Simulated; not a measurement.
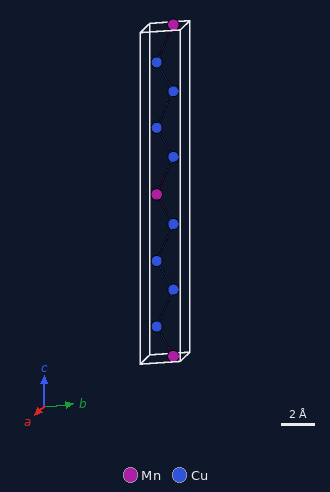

The starting structure (ball-and-stick view of the cell of the calculation, seen slightly off an axis). Near neighbours in the crystal (not all of them lie inside the picture): Mn has 6 Cu at 2.61 Å and 6 Mn at 2.59 Å; Cu has 9 Cu at 2.57 to 2.59 Å and 3 Mn at 2.61 Å; Cu has 12 Cu at 2.55 to 2.59 Å.

**Geometry relaxation of MnCu₄ (part 1 of 3)**

- system: MnCu₄ (P6₃/mmc, 10 atoms in the cell)
- method: DFT PBE, scalar-relativistic, plane waves, PAW, spin-polarised

The structure was made by a generator, so it may or may not be a known phase.

### Input file
```yaml
crystal:
  lattice:
    - [2.5877386739, 0.0, 0.0]
    - [-1.2938693369, 2.2410474299, 0.0]
    - [0.0, 0.0, 21.0602229256]
  atoms:
    - { symbol: Mn, position: [0.3333333333, 0.6666666667, 0.0], spin: 3.09 }
    - { symbol: Mn, position: [0.6666666667, 0.3333333333, 0.5], spin: -3.09 }
    - { symbol: Cu, position: [0.3333333333, 0.6666666667, 0.6014587451] }
    - { symbol: Cu, position: [0.3333333333, 0.6666666667, 0.7991300941] }
    - { symbol: Cu, position: [0.3333333333, 0.6666666667, 0.2008699059] }
    - { symbol: Cu, position: [0.3333333333, 0.6666666667, 0.3985412549] }
    - { symbol: Cu, position: [0.6666666667, 0.3333333333, 0.7008700862] }
    - { symbol: Cu, position: [0.6666666667, 0.3333333333, 0.8985413199] }
    - { symbol: Cu, position: [0.6666666667, 0.3333333333, 0.1014586801] }
    - { symbol: Cu, position: [0.6666666667, 0.3333333333, 0.2991299138] }
basis:
  ecutwfc: 420
kpoints:
  mp_grid: { grid: [18, 18, 2] }
hamiltonian:
  xc: pbe
scf:
  occupations: { method: gaussian, width: 0.1 }
output:
  forces: true
  stress: true
  eigenvalues: true
  populations: true
magnetization:
  spin_polarized: true
relax:
  adjacent_minimum: "off"
  f_tol: 0.01
  max_steps: 80
  cell: { stress_tol: 0.05 }
```

Hardware: 1 thread of Intel Xeon (Granite Rapids), 192 GiB of memory available, shared host.

Launch command:
```bash
dft run input.yaml --threads 1 --pin off --max-ram 2560MiB --backend cpu --events-out ev --progress --plain --runs-dir out
```

### What the program printed
```
Engine: dft, x86_64-unknown-linux-gnu
Pseudopotentials: kind: paw
Pseudopotential: Mn, paw, valence charge 15, recommended cutoff 420 eV (normal), Mn.paw
Pseudopotential: Cu, paw, valence charge 19, recommended cutoff 420 eV (normal), Cu.paw
Functional definition: PBE
  parameter kappa = 0.804
  parameter beta = 0.06672455060314922
  exchange = pbe_x(kappa = kappa, mu = beta*pi^2/3)
  correlation = pbe_c(beta = beta)
Crystal: 10 atoms, lattice volume = 122.133 Å³
Basis set: ecut = 420 eV, 2441 PW (Γ), exchange–correlation on 36×36×288 points (8 copies of the dense FFT grid, shifted against one another)
Bands: 113, of which v1, the nominal top of the filled ones, is band 91 counted from 1 (90 counted from 0)
Symmetry: 12 space group operations
Space group: P-6m2 (ITA 187), of the structure as read, at distance tolerance 5.0e-5 Å
Magnetic group: BNS 194.267 (UNI 1497), of the structure as read, at distance tolerance 5.0e-5 Å
k-points: 74 of 648 (time reversal used)
Non-local potential: Mn, projectors of the file, l = 0: 3, l = 1: 2, l = 2: 3, l = 3: 1
Non-local potential: Cu, projectors of the file, l = 0: 3, l = 1: 2, l = 2: 3, l = 3: 1
PAW form: soft (Blöchl's): semilocal exchange-correlation on the pseudo side does not see the compensation charge
PAW one-centre angular grid: Mn, 590 points (default); XC on 64 Gauss nodes
PAW one-centre angular grid: Cu, 590 points (default); XC on 64 Gauss nodes
Initial density: superposition of atomic densities (chi_scale 0.1, normalization cell)
Starting moments: Σ|m| = 6.18 μB on 2 of 10 sites
Starting magnetic order: antiferromagnet; an inversion exchanges its spin sublattices: spin-degenerate at every k-point
Initial wavefunctions: pseudopotential atomic-orbital guess
Functional: x = pbe(κ = 0.804, μ = 0.2195149727645171), c = pbe(β = 0.06672455060314922)
SCF iter   1: F=—  HF=-60806.074950 eV  |F-HF|=—  |Δ(HF+E_count)|=         —  Δρ=1.54e-1 (↑1.54e-1 ↓1.54e-1)  dr2=1.20e2  dr2_m=3.12e-1  M=0.000 μB ∫|m|=6.087 μB  β_m=0.30  ethr=3.10e-3  ⟨swp⟩=4.3  Hψ=49195  notcnv=0  defer=412
Mixer restart at iter 1: flushing history
preconditioner: auto → Kerker (q_TF=auto, 2.916 Å⁻¹)  [metal: Δε(μ)=0.002 eV  Ē_g=8.327 eV  σ=0.100 eV  W_gap=0.01  n_scr=48 (ndim 8)  ℏωp=33.9 eV  f_vac=0.000  D(μ)=10.63/eV (n_scr^D=140)]
spin=Collinear: Kerker preconditioning applied to the charge; magnetization (m = ρ↑ − ρ↓) channel mixes plain (no charge-response kernel on spin).
SCF iter   2: F=—  HF=-60800.546844 eV  |F-HF|=—  |Δ(HF+E_count)|=    5.53e0  Δρ=2.44e-2 (↑2.44e-2 ↓2.44e-2)  dr2=1.21e1  dr2_m=1.59e-1  M=-0.000 μB ∫|m|=5.794 μB  β_m=0.30  ethr=3.10e-3  ⟨swp⟩=3.0  Hψ=35276  notcnv=0  defer=1934
SCF iter   3: F=—  HF=-60799.129543 eV  |F-HF|=—  |Δ(HF+E_count)|=    1.42e0  Δρ=3.20e-2 (↑3.20e-2 ↓3.20e-2)  dr2=1.77e1  dr2_m=7.08e-2  M=-0.000 μB ∫|m|=5.851 μB  β_m=0.39  ethr=3.10e-3  ⟨swp⟩=2.1  Hψ=25304  notcnv=0  defer=1988
SCF iter   4: F=—  HF=-60797.827512 eV  |F-HF|=—  |Δ(HF+E_count)|=    1.30e0  Δρ=9.76e-3 (↑9.76e-3 ↓9.76e-3)  dr2=4.70e0  dr2_m=1.15e-2  M=0.000 μB ∫|m|=5.745 μB  β_m=0.54  ethr=3.10e-3  ⟨swp⟩=2.1  Hψ=19717  notcnv=0  defer=1964
SCF iter   5: F=—  HF=-60797.803823 eV  |F-HF|=—  |Δ(HF+E_count)|=   2.37e-2  Δρ=1.01e-2 (↑1.01e-2 ↓1.01e-2)  dr2=3.31e-1  dr2_m=5.94e-4  M=0.000 μB ∫|m|=5.732 μB  β_m=0.64  ethr=2.58e-3  ⟨swp⟩=2.1  Hψ=20482  notcnv=0  defer=1932
SCF iter   6: F=—  HF=-60797.906708 eV  |F-HF|=—  |Δ(HF+E_count)|=   1.03e-1  Δρ=4.13e-3 (↑4.11e-3 ↓4.13e-3)  dr2=7.09e-2  dr2_m=5.46e-4  M=-0.000 μB ∫|m|=5.752 μB  β_m=0.70  ethr=1.82e-4  ⟨swp⟩=2.0  Hψ=25481  notcnv=0  defer=1940
SCF iter   7: F=—  HF=-60797.931285 eV  |F-HF|=—  |Δ(HF+E_count)|=         —  Δρ=6.77e-3 (↑6.72e-3 ↓6.77e-3)  dr2=1.56e-1  dr2_m=5.47e-3  M=0.000 μB ∫|m|=5.877 μB  β_m=0.70  ethr=3.89e-5  ⟨swp⟩=2.0  Hψ=26582  notcnv=0  defer=1950
SCF iter   8: F=—  HF=-60797.919964 eV  |F-HF|=—  |Δ(HF+E_count)|=   1.13e-2  Δρ=5.97e-3 (↑5.95e-3 ↓5.97e-3)  dr2=1.56e-1  dr2_m=9.37e-3  M=-0.001 μB ∫|m|=5.955 μB  β_m=0.56  ethr=3.89e-5  ⟨swp⟩=2.1  Hψ=32507  notcnv=0  defer=1944
SCF iter   9: F=—  HF=-60797.911452 eV  |F-HF|=—  |Δ(HF+E_count)|=   8.51e-3  Δρ=3.02e-3 (↑3.02e-3 ↓3.02e-3)  dr2=2.48e-2  dr2_m=5.09e-3  M=-0.000 μB ∫|m|=5.969 μB  β_m=0.24  ethr=3.89e-5  ⟨swp⟩=1.0  Hψ=17880  notcnv=0  defer=1942
SCF iter  10: F=—  HF=-60797.909174 eV  |F-HF|=—  |Δ(HF+E_count)|=   2.28e-3  Δρ=8.97e-4 (↑8.83e-4 ↓8.97e-4)  dr2=6.29e-4  dr2_m=6.99e-4  M=-0.001 μB ∫|m|=5.952 μB  β_m=0.49  ethr=1.36e-5  ⟨swp⟩=2.0  Hψ=18130  notcnv=0  defer=1934
SCF iter  11: F=—  HF=-60797.909228 eV  |F-HF|=—  |Δ(HF+E_count)|=   5.46e-5  Δρ=3.14e-4 (↑3.14e-4 ↓3.07e-4)  dr2=3.89e-4  dr2_m=2.05e-5  M=0.001 μB ∫|m|=5.972 μB  β_m=0.41  ethr=3.46e-7  ⟨swp⟩=2.0  Hψ=28956  notcnv=0  defer=1934
SCF iter  12: F=—  HF=-60797.909197 eV  |F-HF|=—  |Δ(HF+E_count)|=   3.13e-5  Δρ=1.22e-4 (↑1.22e-4 ↓1.22e-4)  dr2=5.17e-5  dr2_m=4.55e-6  M=-0.000 μB ∫|m|=5.973 μB  β_m=0.40  ethr=2.14e-7  ⟨swp⟩=2.0  Hψ=22736  notcnv=0  defer=1934
SCF iter  13: F=—  HF=-60797.909203 eV  |F-HF|=—  |Δ(HF+E_count)|=   6.10e-6  Δρ=7.42e-5 (↑7.42e-5 ↓7.37e-5)  dr2=8.74e-6  dr2_m=3.45e-6  M=-0.000 μB ∫|m|=5.972 μB  β_m=0.64  ethr=2.84e-8  ⟨swp⟩=2.2  Hψ=22952  notcnv=0  defer=1934
SCF iter  14: F=—  HF=-60797.909207 eV  |F-HF|=—  |Δ(HF+E_count)|=   3.38e-6  Δρ=3.50e-5 (↑3.33e-5 ↓3.50e-5)  dr2=2.20e-6  dr2_m=7.00e-7  M=0.000 μB ∫|m|=5.973 μB  β_m=0.82  ethr=4.80e-9  ⟨swp⟩=2.0  Hψ=27264  notcnv=0  defer=1934
SCF iter  15: F=—  HF=-60797.909208 eV  |F-HF|=—  |Δ(HF+E_count)|=   1.11e-6  Δρ=2.45e-5 (↑2.45e-5 ↓2.14e-5)  dr2=2.58e-6  dr2_m=3.58e-8  M=-0.000 μB ∫|m|=5.974 μB  β_m=0.60  ethr=1.21e-9  ⟨swp⟩=2.0  Hψ=27873  notcnv=0  defer=1934
SCF iter  16: F=—  HF=-60797.909208 eV  |F-HF|=—  |Δ(HF+E_count)|=   1.86e-7  Δρ=1.77e-5 (↑1.69e-5 ↓1.77e-5)  dr2=1.86e-6  dr2_m=7.84e-8  M=0.000 μB ∫|m|=5.974 μB  β_m=0.54  ethr=1.21e-9  ⟨swp⟩=2.0  Hψ=23295  notcnv=0  defer=1934
SCF iter  17: F=—  HF=-60797.909208 eV  |F-HF|=—  |Δ(HF+E_count)|=   9.15e-8  Δρ=1.05e-5 (↑1.04e-5 ↓1.05e-5)  dr2=8.35e-7  dr2_m=1.44e-8  M=0.000 μB ∫|m|=5.974 μB  β_m=0.43  ethr=1.02e-9  ⟨swp⟩=1.1  Hψ=16770  notcnv=0  defer=1934
SCF iter  18: F=—  HF=-60797.909208 eV  |F-HF|=—  |Δ(HF+E_count)|=  6.18e-10  Δρ=6.28e-6 (↑5.99e-6 ↓6.28e-6)  dr2=1.09e-7  dr2_m=6.71e-9  M=0.000 μB ∫|m|=5.974 μB  β_m=0.38  ethr=4.59e-10  ⟨swp⟩=2.5  Hψ=23397  notcnv=0  defer=1934
SCF iter  19: F=-60797.909208 eV  HF=-60797.909208 eV  |F-HF|=6.22e-8  |Δ(HF+E_count)|=   1.50e-8  Δρ=3.42e-6 (↑3.26e-6 ↓3.42e-6)  dr2=7.33e-8  dr2_m=5.40e-10  M=-0.000 μB ∫|m|=5.974 μB  ethr=5.49e-11  ⟨swp⟩=8.8  Hψ=74860  notcnv=0
SCF 1 converged in 19 iterations: F = -60797.909208 eV  dr2 = 7.33e-8
  greatest PAW one-centre occupation: 1.001 electrons in one spin orbital (limit 2), on the Mn atom at site 1 (counted from 0), in its partial waves of l = 1
relax step   1: F+E_penalty+E_count = -60797.90920759 eV  Δ(F+E_penalty+E_count) = +0.000e0 eV  max|allowed force component| = 3.552e-2 eV/Å  Δτ_max = 0.0000 Å  P = -1.059 GPa  Ω = 122.133 Å³  (19 SCF iters, dr2 threshold 1.00e-7 eV, accepted)
Crystal: 10 atoms, lattice volume = 121.576 Å³
Initial density: handed on by an earlier stage of this run
Starting moments: Σ|m| = 6.18 μB on 2 of 10 sites; this step starts from the density that it was given
Initial wavefunctions: those handed on with the density
iter 1 solved again at ethr=2.34e-6 eV; its pass at ethr=3.10e-3 eV (dr2=4.25e-3 eV) is discarded
SCF iter   1: F=—  HF=-60797.923168 eV  |F-HF|=—  |Δ(HF+E_count)|=         —  Δρ=3.02e-3 (↑3.02e-3 ↓3.02e-3)  dr2=4.24e-3  dr2_m=8.72e-3  M=0.000 μB ∫|m|=5.850 μB  β_m=0.65  ethr=2.34e-6  ⟨swp⟩=2.0  Hψ=65804  notcnv=0
preconditioner: auto → Kerker (q_TF=auto, 2.600 Å⁻¹)  [metal: Δε(μ)=0.003 eV  Ē_g=9.318 eV  σ=0.100 eV  W_gap=0.02  n_scr=16 (ndim 8)  ℏωp=34.0 eV  f_vac=0.000  D(μ)=7.92/eV (n_scr^D=100)]
spin=Collinear: Kerker preconditioning applied to the charge; magnetization (m = ρ↑ − ρ↓) channel mixes plain (no charge-response kernel on spin).
SCF iter   2: F=—  HF=-60797.921618 eV  |F-HF|=—  |Δ(HF+E_count)|=   1.55e-3  Δρ=1.02e-3 (↑1.02e-3 ↓1.02e-3)  dr2=1.99e-3  dr2_m=1.50e-4  M=-0.000 μB ∫|m|=5.872 μB  β_m=0.46  ethr=2.33e-6  ⟨swp⟩=2.0  Hψ=28566  notcnv=0
SCF iter   3: F=—  HF=-60797.921378 eV  |F-HF|=—  |Δ(HF+E_count)|=   2.40e-4  Δρ=1.11e-3 (↑1.11e-3 ↓1.11e-3)  dr2=2.11e-3  dr2_m=9.21e-4  M=0.000 μB ∫|m|=5.846 μB  β_m=0.44  ethr=1.09e-6  ⟨swp⟩=2.0  Hψ=29656  notcnv=0
SCF iter   4: F=—  HF=-60797.921190 eV  |F-HF|=—  |Δ(HF+E_count)|=   1.88e-4  Δρ=5.01e-4 (↑5.01e-4 ↓5.01e-4)  dr2=4.29e-4  dr2_m=2.65e-4  M=-0.000 μB ∫|m|=5.838 μB  β_m=0.66  ethr=1.09e-6  ⟨swp⟩=2.0  Hψ=22154  notcnv=0
SCF iter   5: F=—  HF=-60797.921356 eV  |F-HF|=—  |Δ(HF+E_count)|=   1.66e-4  Δρ=3.10e-4 (↑3.10e-4 ↓3.09e-4)  dr2=1.18e-3  dr2_m=6.69e-7  M=0.000 μB ∫|m|=5.820 μB  β_m=0.66  ethr=2.36e-7  ⟨swp⟩=2.0  Hψ=23750  notcnv=0
SCF iter   6: F=—  HF=-60797.921320 eV  |F-HF|=—  |Δ(HF+E_count)|=   3.60e-5  Δρ=2.48e-4 (↑2.48e-4 ↓2.47e-4)  dr2=4.16e-4  dr2_m=9.90e-6  M=-0.000 μB ∫|m|=5.820 μB  β_m=0.58  ethr=2.36e-7  ⟨swp⟩=2.0  Hψ=23086  notcnv=0
SCF iter   7: F=—  HF=-60797.921231 eV  |F-HF|=—  |Δ(HF+E_count)|=   8.88e-5  Δρ=1.29e-4 (↑1.29e-4 ↓1.29e-4)  dr2=7.05e-5  dr2_m=1.06e-6  M=-0.000 μB ∫|m|=5.816 μB  β_m=0.64  ethr=2.28e-7  ⟨swp⟩=2.0  Hψ=20892  notcnv=0
SCF iter   8: F=—  HF=-60797.921262 eV  |F-HF|=—  |Δ(HF+E_count)|=   3.12e-5  Δρ=2.47e-5 (↑2.47e-5 ↓2.44e-5)  dr2=1.78e-6  dr2_m=2.09e-7  M=-0.000 μB ∫|m|=5.823 μB  β_m=0.79  ethr=3.87e-8  ⟨swp⟩=2.0  Hψ=25212  notcnv=0
SCF iter   9: F=—  HF=-60797.921263 eV  |F-HF|=—  |Δ(HF+E_count)|=   7.83e-7  Δρ=2.08e-5 (↑2.05e-5 ↓2.08e-5)  dr2=2.24e-6  dr2_m=4.68e-8  M=-0.000 μB ∫|m|=5.822 μB  β_m=0.89  ethr=9.76e-10  ⟨swp⟩=2.1  Hψ=24190  notcnv=0
SCF iter  10: F=—  HF=-60797.921264 eV  |F-HF|=—  |Δ(HF+E_count)|=   1.22e-6  Δρ=1.92e-5 (↑1.92e-5 ↓1.87e-5)  dr2=1.69e-6  dr2_m=1.55e-8  M=0.000 μB ∫|m|=5.822 μB  β_m=0.65  ethr=9.76e-10  ⟨swp⟩=2.0  Hψ=23426  notcnv=0
SCF iter  11: F=—  HF=-60797.921264 eV  |F-HF|=—  |Δ(HF+E_count)|=   2.95e-9  Δρ=1.15e-5 (↑1.14e-5 ↓1.15e-5)  dr2=4.08e-7  dr2_m=5.37e-8  M=-0.000 μB ∫|m|=5.822 μB  β_m=0.55  ethr=9.26e-10  ⟨swp⟩=2.0  Hψ=23573  notcnv=0
SCF iter  12: F=—  HF=-60797.921264 eV  |F-HF|=—  |Δ(HF+E_count)|=   1.10e-7  Δρ=3.83e-6 (↑3.68e-6 ↓3.83e-6)  dr2=2.75e-8  dr2_m=8.53e-9  M=-0.000 μB ∫|m|=5.822 μB  β_m=0.53  ethr=2.24e-10  ⟨swp⟩=2.0  Hψ=21972  notcnv=0
SCF iter  13: F=—  HF=-60797.921264 eV  |F-HF|=—  |Δ(HF+E_count)|=   7.00e-8  Δρ=9.73e-6 (↑9.73e-6 ↓9.73e-6)  dr2=1.19e-6  dr2_m=8.79e-9  M=-0.000 μB ∫|m|=5.822 μB  β_m=0.76  ethr=1.51e-11  ⟨swp⟩=2.1  Hψ=25095  notcnv=0
SCF iter  14: F=—  HF=-60797.921264 eV  |F-HF|=—  |Δ(HF+E_count)|=   1.62e-9  Δρ=9.57e-6 (↑9.56e-6 ↓9.57e-6)  dr2=1.12e-6  dr2_m=6.86e-9  M=0.000 μB ∫|m|=5.822 μB  β_m=0.61  ethr=1.51e-11  ⟨swp⟩=2.5  Hψ=22816  notcnv=0  recentre
SCF iter  15: F=-60797.921264 eV  HF=-60797.921264 eV  |F-HF|=2.21e-7  |Δ(HF+E_count)|=   2.94e-8  Δρ=4.17e-6 (↑4.15e-6 ↓4.17e-6)  dr2=2.27e-7  dr2_m=1.27e-9  M=-0.000 μB ∫|m|=5.822 μB  ethr=1.51e-11  ⟨swp⟩=1.0  Hψ=40467  notcnv=0
SCF 2 converged in 15 iterations: F = -60797.921264 eV  dr2 = 2.27e-7
relax step   2: F+E_penalty+E_count = -60797.92126412 eV  Δ(F+E_penalty+E_count) = -1.206e-2 eV  max|allowed force component| = 2.758e-2 eV/Å  Δτ_max = 0.0027 Å  P = -0.689 GPa  Ω = 121.576 Å³  energy of the carried Pulay correction = +3.616e-4 eV  (15 SCF iters, dr2 threshold 1.00e-6 eV, accepted)
[... from here on the SCF iterations and repeated set-up lines of each step are left out, up to the last step ...]
SCF 3 converged in 14 iterations: F = -60797.931670 eV  dr2 = 3.65e-7
relax step   3: F+E_penalty+E_count = -60797.93166984 eV  Δ(F+E_penalty+E_count) = -1.041e-2 eV  max|allowed force component| = 6.170e-3 eV/Å  Δτ_max = 0.0116 Å  P = -0.141 GPa  Ω = 120.708 Å³  energy of the carried Pulay correction = +9.274e-4 eV  (14 SCF iters, dr2 threshold 1.00e-6 eV, accepted)
SCF 4 converged in 12 iterations: F = -60797.931806 eV  dr2 = 1.69e-7
relax step   4: F+E_penalty+E_count = -60797.93180553 eV  Δ(F+E_penalty+E_count) = -1.357e-4 eV  max|allowed force component| = 1.451e-2 eV/Å  Δτ_max = 0.0038 Å  P = +0.222 GPa  Ω = 120.378 Å³  energy of the carried Pulay correction = +1.144e-3 eV  (12 SCF iters, dr2 threshold 1.76e-7 eV, rejected (line search))
SCF 5 converged in 18 iterations: F = -60797.931865 eV  dr2 = 2.45e-11
relax step   5: F+E_penalty+E_count = -60797.93186451 eV  Δ(F+E_penalty+E_count) = -1.947e-4 eV  max|allowed force component| = 9.616e-4 eV/Å  Δτ_max = 0.0012 Å  P = -0.036 GPa  Ω = 120.614 Å³  energy of the carried Pulay correction = +9.889e-4 eV  (18 SCF iters, accepted)
SCF 6 converged in 10 iterations: F = -60797.931893 eV  dr2 = 8.22e-9
```

The PBE cell relaxation behind this (10 atoms in its input) took 23 min (wall time) on one thread of Intel Xeon 6975P-C (Granite Rapids). The machine was shared, and the program was a development build.
